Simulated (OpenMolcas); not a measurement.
# Rh⁴⁺ among point charges: CASSCF and CASPT2 levels and susceptibility

Aim: the splitting of the states of Rh⁴⁺ in the field of 6 point charges, its lowest levels with spin-orbit coupling and its magnetic susceptibility.

Program: OpenMolcas 26.06. Level of theory: state-averaged CASSCF and CASPT2, spin-orbit coupling by RASSI with atomic mean-field integrals. These are calculated values, not measurements, unless marked.

### Step 1. What is computed

- Species: Rh⁴⁺ (rhodium, Z = 45, 41 electrons)
- Basis: ANO-RCC-VDZP [6s5p3d1f], 43 functions
- Scalar Hamiltonian: DKH2, point nucleus
- Inactive shells: 1s 2s 2p 3s 3p 3d 4s 4p
- Active space: 5 electrons in 5 orbitals (4d)
- Some configurations of this space: 4d⁵
- Orbitals: optimised for each spin and parity, averaged over all roots

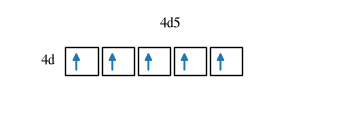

The shells outside the core, filled by Hund's rule for the drawing.

The ion sits among 6 point charges of -1.7 e arranged as a tetragonal octahedron (D4h), 1.84 Å from the ion, with the axial distance 1.638 Å.

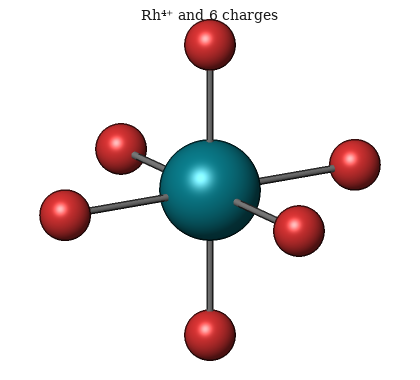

The ion and the point charges (red).

Each step is its own input file, run in one work folder so that later steps find the files of earlier ones. Labels, J, g values, rates, χT and fits are worked out afterwards by a script from the matrices that RASSI stores. The input lists half of the charges; inversion (Group=XYZ) makes the rest.

### Step 2. One- and two-electron integrals

File a.inp:

```
&GATEWAY
Coord
1

Rh 0.0 0.0 0.0
Basis=ANO-RCC-VDZP
Group=XYZ
NoMove
AngMom=0.0 0.0 0.0
AMFI
XField
3 Angstrom 0
1.840000 0.000000 0.000000 -1.700000
0.000000 1.840000 0.000000 -1.700000
0.000000 0.000000 1.637600 -1.700000
&SEWARD
```

Run with:

```bash
OMP_NUM_THREADS=1 MOLCAS_MEM=1689 MOLCAS_PROJECT=a pymolcas a.inp > a.log
```

Log:

```text
Basis set label: RH.ANO-RCC...6S5P3D1F.

      Electronic valence basis set:
      ------------------
      Associated Effective Charge  45.000000 au
      Associated Actual Charge     45.000000 au
      Nuclear Model: Point charge

      Shell  nPrim  nBasis  Cartesian Spherical Contaminant
         s      21       6        X
         p      18       5        X
         d      13       3                 X
         f       6       1                 X
                  Relativistic Douglas-Kroll-Hess integrals:
                    - DKH order of Hamiltonian: 2
                    - DKH order of Properties : 0
                  Atomic mean-field integrals
```

### Step 3. CASSCF: sextets of even parity, 1 root

File a.inp:

```
&RASSCF
FileOrb=start.orb
Symmetry=1
Spin=6
nActEl=5 0 0
Inactive=9 9
Ras2=5 0
CIRoot=1 1 1
SDav=1
CIMx=300
Iter=120 100
PrWF=0.3
OrbListing=Nothing
MaxOrb=0
>>> COPY $Project.JobIph JOB001
```

Run with:

```bash
OMP_NUM_THREADS=1 MOLCAS_MEM=1689 MOLCAS_PROJECT=a pymolcas a.inp > a.log
```

start.orb holds the contracted functions of the basis, ordered by shell, or the orbitals of the step before.

Log, cut to the lines that bear on the results:

```text
[...]
      Number of active orbitals                  5
[...]
      Spin quantum number                      2.5
[...]
      Active orbitals                            5   0
[...]
      Number of CSFs                             1
      Number of root(s) required                 1
[...]
      Convergence after  8 iterations
[...]
      Natural orbitals and occupation numbers for root  1
      sym 1:   1.000000   1.000000   1.000000   1.000000   1.000000
::    RASSCF root number  1 Total energy:  -4789.19591851
```

### Step 4. Reference wave functions, quartets of even parity, 24 roots

File a.inp:

```
&RASSCF
FileOrb=start.orb
Symmetry=1
Spin=4
nActEl=5 0 0
Inactive=9 9
Ras2=5 0
CIRoot=24 24 1
SDav=24
CIMx=300
Iter=120 100
PrWF=0.3
OrbListing=Nothing
MaxOrb=0
>>> COPY $Project.JobIph JOB002
```

Run with:

```bash
OMP_NUM_THREADS=1 MOLCAS_MEM=1689 MOLCAS_PROJECT=a pymolcas a.inp > a.log
```

Log, cut to the lines that bear on the results:

```text
[...]
      Number of active orbitals                  5
[...]
      Spin quantum number                      1.5
[...]
      Active orbitals                            5   0
[...]
      Number of CSFs                            24
      Number of root(s) required                24
[...]
      Convergence after  7 iterations
[...]
      Natural orbitals and occupation numbers for root  1
      sym 1:   1.005086   1.933133   0.064240   1.021320   0.976221
      Natural orbitals and occupation numbers for root  2
      sym 1:   0.976221   1.005086   0.064240   1.933133   1.021320
      Natural orbitals and occupation numbers for root  3
      sym 1:   1.844124   1.000000   0.155876   1.000000   1.000000
::    RASSCF root number  1 Total energy:  -4789.10277653
::    RASSCF root number  2 Total energy:  -4789.10277653
::    RASSCF root number  3 Total energy:  -4789.09644017
[...]
::    RASSCF root number 21 Total energy:  -4788.94621605
::    RASSCF root number 22 Total energy:  -4788.94603339
::    RASSCF root number 23 Total energy:  -4788.94603339
::    RASSCF root number 24 Total energy:  -4788.91400775
```

### Step 5. Reference wave functions, doublets of even parity, 75 roots

File a.inp:

```
&RASSCF
FileOrb=start.orb
Symmetry=1
Spin=2
nActEl=5 0 0
Inactive=9 9
Ras2=5 0
CIRoot=75 75 1
SDav=75
CIMx=300
Iter=120 100
PrWF=0.3
OrbListing=Nothing
MaxOrb=0
>>> COPY $Project.JobIph JOB003
```

Log, cut to the lines that bear on the results:

```text
[...]
      Number of active orbitals                  5
[...]
      Spin quantum number                      0.5
[...]
      Active orbitals                            5   0
[...]
      Number of CSFs                            75
      Number of root(s) required                75
[...]
      Convergence after  7 iterations
[...]
      Natural orbitals and occupation numbers for root  1
      sym 1:   1.887537   1.884736   0.039827   1.062433   0.125467
      Natural orbitals and occupation numbers for root  2
      sym 1:   1.884736   0.125467   0.039827   1.887537   1.062433
      Natural orbitals and occupation numbers for root  3
      sym 1:   1.158464   1.770413   0.041799   1.770413   0.258911
::    RASSCF root number  1 Total energy:  -4789.06818703
::    RASSCF root number  2 Total energy:  -4789.06818703
::    RASSCF root number  3 Total energy:  -4789.05716922
[...]
::    RASSCF root number 27 Total energy:  -4788.96745397
::    RASSCF root number 28 Total energy:  -4788.95888942
::    RASSCF root number 29 Total energy:  -4788.95523284
::    RASSCF root number 30 Total energy:  -4788.95523284
```

### Step 6. State interaction with spin-orbit coupling

File a.inp:

```
&RASSI
NrOfJobIphs=3 1 24 75
1
1 2 3 4 5 6 7 8 9 10 11 12 13 14 15 16 17 18 19 20 21 22 23 24
1 2 3 4 5 6 7 8 9 10 11 12 13 14 15 16 17 18 19 20 21 22 23 24 25 26 27
28 29 30 31 32 33 34 35 36 37 38 39 40 41 42 43 44 45 46 47 48 49 50 51
52 53 54 55 56 57 58 59 60 61 62 63 64 65 66 67 68 69 70 71 72 73 74 75
IphNames
JOB001
JOB002
JOB003
EJob
SpinOrbit
DIPRint=1.0
SOCoupling=1000.0
Subsets=2
Property=9
'ANGMOM' 1 'ANGMOM' 2 'ANGMOM' 3 'MLTPL  1' 1 'MLTPL  1' 2 'MLTPL  1' 3
'AMFI' 1 'AMFI' 2 'AMFI' 3
SOProperty=3
'ANGMOM' 1 'ANGMOM' 2 'ANGMOM' 3
```

Log:

```text
SPIN-FREE ENERGIES:
  (Shifted by EMIN (a.u.) =      -4789.1959185112)

 SF State       Relative EMIN(au)   Rel lowest level(eV)    D:o, cm**(-1)      L_eff

     1             0.0000000000        0.0000000000              0.0000         0.0
     2             0.0931419818        2.5345224430          20442.3021         3.2
     3             0.0931419818        2.5345224430          20442.3021         3.2
     4             0.0994783420        2.7069435866          21832.9724         3.4
     5             0.1077342268        2.9315976563          23644.9297         3.2
    26             0.1277314861        3.4757508041          28033.8208         4.7
    27             0.1277314861        3.4757508041          28033.8208         4.7
     6             0.1296860605        3.5289374842          28462.8003         3.9
     8             0.1301162372        3.5406431883          28557.2132         3.9
     7             0.1301162372        3.5406431883          28557.2132         3.9
     9             0.1366448300        3.7182952479          29990.0737         4.0
    10             0.1374178553        3.7393303387          30159.7331         4.0
    28             0.1387492875        3.7755604543          30451.9487         4.9
    11             0.1511954398        4.1142375097          33183.5634         2.9
    12             0.1574261673        4.2837842426          34551.0500         2.3
    13             0.1574261673        4.2837842426          34551.0500         2.3
    14             0.1587857621        4.3207807030          34849.4466         2.3
    29             0.1590079370        4.3268263908          34898.2084         5.3
    30             0.1590079370        4.3268263908          34898.2084         5.3
    31             0.1607792006        4.3750249292          35286.9558         5.1
    32             0.1664693509        4.5298618051          36535.7994         5.1
    33             0.1664693509        4.5298618051          36535.7994         5.1
    34             0.1668632305        4.5405798146          36622.2460         5.5
    35             0.1681882917        4.5766365679          36913.0633         5.0
    15             0.1700193871        4.6264632130          37314.9423         2.0
    36             0.1761408485        4.7930366632          38658.4478         5.1
    37             0.1816833509        4.9438558344          39874.8865         5.3
    16             0.1844285617        5.0185568284          40477.3906         2.3
    38             0.1857920743        5.0556598948          40776.6470         3.8
    17             0.1926960639        5.2435270224          42291.8976         2.3
    18             0.1926960639        5.2435270224          42291.8976         2.3
    39             0.1936200106        5.2686688924          42494.6804         5.9
    40             0.1984825452        5.4009852008          43561.8834         4.7
    41             0.1984825452        5.4009852008          43561.8834         4.7
    42             0.1998566134        5.4383755004          43863.4565         4.2
    43             0.2002262924        5.4484349800          43944.5917         4.1
    44             0.2060141672        5.6059310745          45214.8834         4.6
    45             0.2082519495        5.6668242352          45706.0199         4.1
    46             0.2148626736        5.8467112011          47156.9061         4.1
    47             0.2148626736        5.8467112011          47156.9061         4.1
Eigenvalues of complex Hamiltonian:
   -----------------------------------
  (Shifted by EMIN (a.u.) =      -4789.1959185112)

 SO State       Relative EMIN(au)   Rel lowest level(eV)    D:o, cm**(-1)     J-value

     1            -0.0019217266        0.0000000000              0.0000         1.2
     2            -0.0019217266        0.0000000000              0.0000         1.2
     3            -0.0018484952        0.0019927273             16.0724         2.1
     4            -0.0018484952        0.0019927273             16.0724         2.1
     5            -0.0018033301        0.0032217325             25.9850         2.5
     6            -0.0018033301        0.0032217325             25.9850         2.5
     7             0.0880877073        2.4492814708          19754.7873         3.4
     8             0.0880877073        2.4492814708          19754.7873         3.4
     9             0.0883224621        2.4556694757          19806.3101         3.4
    10             0.0883224621        2.4556694757          19806.3101         3.4
    11             0.0911071829        2.5314455873          20417.4856         3.5
    12             0.0911071829        2.5314455873          20417.4856         3.5
    13             0.0945481720        2.6250796724          21172.6954         3.2
    14             0.0945481720        2.6250796724          21172.6954         3.2
    15             0.0967871540        2.6860054751          21664.0952         2.8
    16             0.0967871540        2.6860054751          21664.0952         2.8
    17             0.0974921896        2.7051904703          21818.8326         2.6
    18             0.0974921896        2.7051904703          21818.8326         2.6
    19             0.1037000542        2.8741150727          23181.3014         2.0
    20             0.1037000542        2.8741150727          23181.3014         2.0
    21             0.1058306812        2.9320923879          23648.9200         2.2
    22             0.1058306812        2.9320923879          23648.9200         2.2
    23             0.1236281964        3.4163874466          27555.0231         3.3
    24             0.1236281964        3.4163874466          27555.0231         3.3
    25             0.1270223960        3.5087483223          28299.9638         3.8
    26             0.1270223960        3.5087483223          28299.9638         3.8
    27             0.1272723415        3.5155496861          28354.8205         3.0
    28             0.1272723415        3.5155496861          28354.8205         3.0
    29             0.1276536886        3.5259266708          28438.5165         3.4
    30             0.1276536886        3.5259266708          28438.5165         3.4
    31             0.1281792737        3.5402285701          28553.8691         3.4
    32             0.1281792737        3.5402285701          28553.8691         3.4
    33             0.1286979192        3.5543416338          28667.6986         3.6
    34             0.1286979192        3.5543416338          28667.6986         3.6
    35             0.1287174352        3.5548726897          28671.9819         3.5
    36             0.1287174352        3.5548726897          28671.9819         3.5
    37             0.1322029455        3.6497182565          29436.9630         3.4
    38             0.1322029455        3.6497182565          29436.9630         3.4
    39             0.1328505761        3.6673411841          29579.1015         2.4
    40             0.1328505761        3.6673411841          29579.1015         2.4
    41             0.1347000520        3.7176679850          29985.0145         4.0
Weights of the five most important spin-orbit-free states for each spin-orbit state.

 SO State  Total energy (au)           Spin-free states, spin, and weights
 -------------------------------------------------------------------------------------------------------
    1        -0.001922       1 2.5  0.9842    2 1.5  0.0054    3 1.5  0.0054   17 1.5  0.0019   18 1.5  0.0019
    2        -0.001922       1 2.5  0.9842    2 1.5  0.0054    3 1.5  0.0054   18 1.5  0.0019   17 1.5  0.0019
    3        -0.001848       1 2.5  0.9856    3 1.5  0.0031    2 1.5  0.0031    5 1.5  0.0030   16 1.5  0.0019
    4        -0.001848       1 2.5  0.9856    2 1.5  0.0031    3 1.5  0.0031    5 1.5  0.0030   16 1.5  0.0019
    5        -0.001803       1 2.5  0.9866    5 1.5  0.0045   16 1.5  0.0029    3 1.5  0.0019    2 1.5  0.0019
    6        -0.001803       1 2.5  0.9866    5 1.5  0.0045   16 1.5  0.0029    2 1.5  0.0019    3 1.5  0.0019
    7         0.088088       2 1.5  0.4412    3 1.5  0.4412   26 0.5  0.0268   27 0.5  0.0268   28 0.5  0.0191
    8         0.088088       2 1.5  0.4412    3 1.5  0.4412   26 0.5  0.0268   27 0.5  0.0268   28 0.5  0.0191
    9         0.088322       2 1.5  0.4213    3 1.5  0.4213    4 1.5  0.1170    1 2.5  0.0094   43 0.5  0.0063
   10         0.088322       2 1.5  0.4213    3 1.5  0.4213    4 1.5  0.1170    1 2.5  0.0094   43 0.5  0.0063
   11         0.091107       3 1.5  0.4643    2 1.5  0.4643    4 1.5  0.0304   27 0.5  0.0108   26 0.5  0.0108
   12         0.091107       3 1.5  0.4643    2 1.5  0.4643    4 1.5  0.0304   27 0.5  0.0108   26 0.5  0.0108
```

Time for these steps: 28 s (1 thread of Arm Neoverse V1, shared host).

States without spin-orbit coupling:

```csv
state,degeneracy,E (cm-1),free-ion L (%)
6A1,1,0,S (100)
4E,2,20442,G (59)
4B2,1,21833,G (53)
4A2,1,23645,G (65)
2E,2,28034,I (38)
4B1,1,28463,G (89)
4E,2,28557,G (92)
4A1,1,29990,G (99)
4A1,1,30160,G (100)
2B2,1,30452,I (44)
4B2,1,33184,D (59)
4E,2,34551,D (79)
4B1,1,34849,D (86)
2E,2,34898,I (59)
2B1,1,35287,I (63)
2E,2,36536,I (59)
2A2,1,36622,I (64)
2A1,1,36913,I (46)
4A1,1,37315,D (99)
2B2,1,38658,I (58)
2B1,1,39875,I (62)
4A2,1,40477,P (64)
2A2,1,40777,F (50)
4E,2,42292,P (56)
```

With spin-orbit coupling:

| E (cm-1) | Degeneracy | Label | 2S+1 | g |
| --- | --- | --- | --- | --- |
| 0.0 | 2 | E3/2 | 6 | 0.12 0.12 9.98 |
| 16.1 | 2 | E3/2 | 6 | 0.12 0.12 5.98 |
| 26.0 | 2 | E1/2 | 6 | 2.00 5.99 5.99 |
| 19755 | 2 | E3/2 | 4 | 2.16 2.40 2.40 |
| 19806 | 2 | E3/2 | 4 | 2.95 2.95 5.68 |
| 20417 | 2 | E1/2 | 4 | 0.21 0.82 0.82 |
| 21173 | 2 | E1/2 | 4 | 0.74 0.74 4.02 |
| 21664 | 2 | E1/2 | 4 | 0.08 0.08 6.81 |
| 21819 | 2 | E3/2 | 4 | 2.13 2.32 2.32 |
| 23181 | 2 | E3/2 | 4 | 0.18 0.18 4.91 |
| 23649 | 2 | E1/2 | 4 | 1.80 3.85 3.85 |
| 27555 | 2 | E3/2 | 4 | 1.18 1.18 1.27 |
| 28300 | 2 | E3/2 | 4 | 0.06 2.87 2.87 |
| 28355 | 2 | E3/2 | 4 | 0.80 1.14 1.14 |
| 28439 | 2 | E1/2 | 4 | 2.78 2.78 4.75 |
| 28554 | 2 | E1/2 | 4 | 0.44 0.44 2.10 |
| 28668 | 2 | E3/2 | 4 | 0.97 0.97 1.90 |
| 28672 | 2 | E1/2 | 4 | 3.20 3.20 3.32 |
| 29437 | 2 | E1/2 | 2 | 0.21 0.21 1.79 |
| 29579 | 2 | E3/2 | 4 | 0.30 0.30 5.72 |
| 29985 | 2 | E1/2 | 4 | 2.41 3.27 3.27 |
| 30104 | 2 | E3/2 | 4 | 0.18 0.18 5.60 |
| 30160 | 2 | E1/2 | 4 | 1.93 4.05 4.05 |
| 31221 | 2 | E3/2 | 2 | 0.33 1.48 1.48 |

The table of states holds 24 of 76 computed; the rest, higher up, is left out. Principal g values are given for doublets only; a zero marks a field direction without first-order Zeeman splitting.

Powder χT (cm³ K/mol): 3.33 at 2 K, 3.63 at 5 K, 3.97 at 10 K, 4.22 at 20 K, 4.34 at 50 K, 4.35 at 100 K, 4.36 at 150 K, 4.36 at 200 K, 4.36 at 250 K, 4.36 at 300 K.

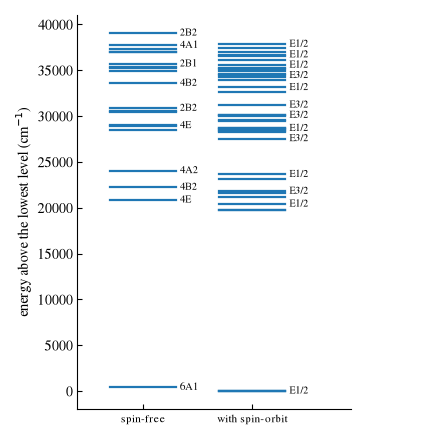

The states in the field without (left) and with (right) spin-orbit coupling.

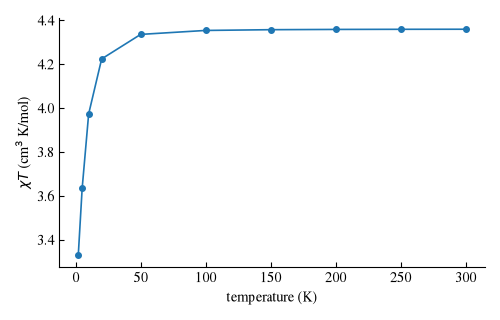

χT against temperature.

Orbitals of the lowest block (energies include the constant potential of the surroundings):

| shell | space | energy (hartree) | mean occupation | ⟨r²⟩ (bohr²) |
| --- | --- | --- | --- | --- |
| 1s | inactive | -856.3662 | 2.000 | 0.00140 |
| 2s | inactive | -126.2693 | 2.000 | 0.0236 |
| 2p | inactive | -112.8767 | 6.000 | 0.0187 |
| 3s | inactive | -22.9847 | 2.000 | 0.172 |
| 3p | inactive | -18.4542 | 6.000 | 0.175 |
| 3d | inactive | -11.1881 | 10.000 | 0.163 |
| 4s | inactive | -2.5892 | 2.000 | 1.08 |
| 4p | inactive | -1.1772 | 6.000 | 1.28 |
| 4d | RAS2 |  | 5.000 | 2.03 |

(Part 1 of 2 ends here.)
